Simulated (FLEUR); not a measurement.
# ScCo₂: which moments are parallel?

ScCo₂ (space group Fd3̄m, No. 227). Collinear spins, PBE in FLEUR. Arrows show the moments; their direction in space is only a way to draw them. Other atoms are drawn small. Thin lines mark a cell that repeats in the calculation.

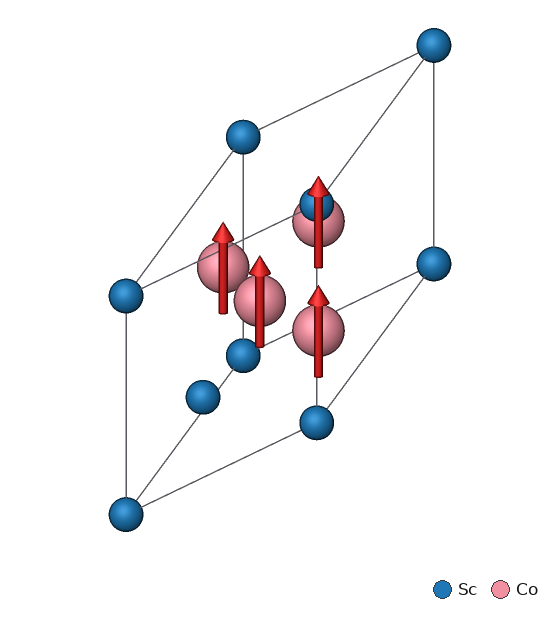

The Co atoms carry 1.08 μB each, as FLEUR attributes them to the atoms. Weaker moments, up to 0.30 μB on Sc, have no arrow. All Co moments point the same way: the order is ferromagnetic. One run doesn't tell whether another order has a lower energy.

Run time: 4.6 min on 2 MPI ranks of Arm Neoverse N1, shared host (FLEUR, SCF, PBE, LAPW, spin-polarised, ScCo2, 6 atoms, k-mesh 8×8×8).
